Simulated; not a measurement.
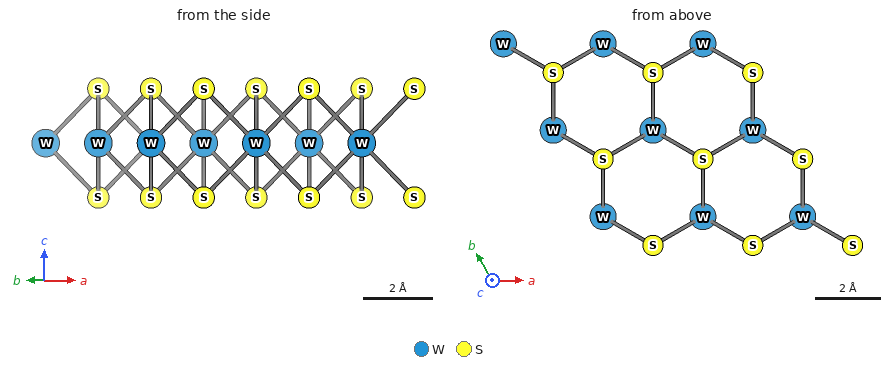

A ball-and-stick picture of a periodic sheet, seen from the side and from above. The surface normal points up in side views; the vacuum is left out. 3×3 cells are drawn in the plane, with atoms at the edges repeated.

The cell holds 1 W, 2 S.

> What is exposed at the top and at the bottom?

The top face ends in S, the bottom face in S. The two faces are alike.

> How thick is it?

About 3.2 Å from the lowest to the highest atom.

> State the number of planes and their content from above.

Three planes: S / W / S.

> What bonds hold it together?

W is coordinated by six S in a trigonal prismatic arrangement at about 2.4 Å. Each S atom is coordinated by three W in a trigonal pyramidal arrangement at about 2.4 Å. Not all metal-metal contacts are counted. The bonds build WS2 layers parallel to the surface.

The structure comes from a structure listed in the Materials Project. The cell was then strained or its atoms displaced on purpose. A calculation with the program used it as input.

The run behind this (3 atoms in its input, 3 SCF iterations) took 45 s on one thread of AMD EPYC (Zen 3), with a peak memory of 0.67 GiB. The host was shared, so the time is rough. The program was a development build.
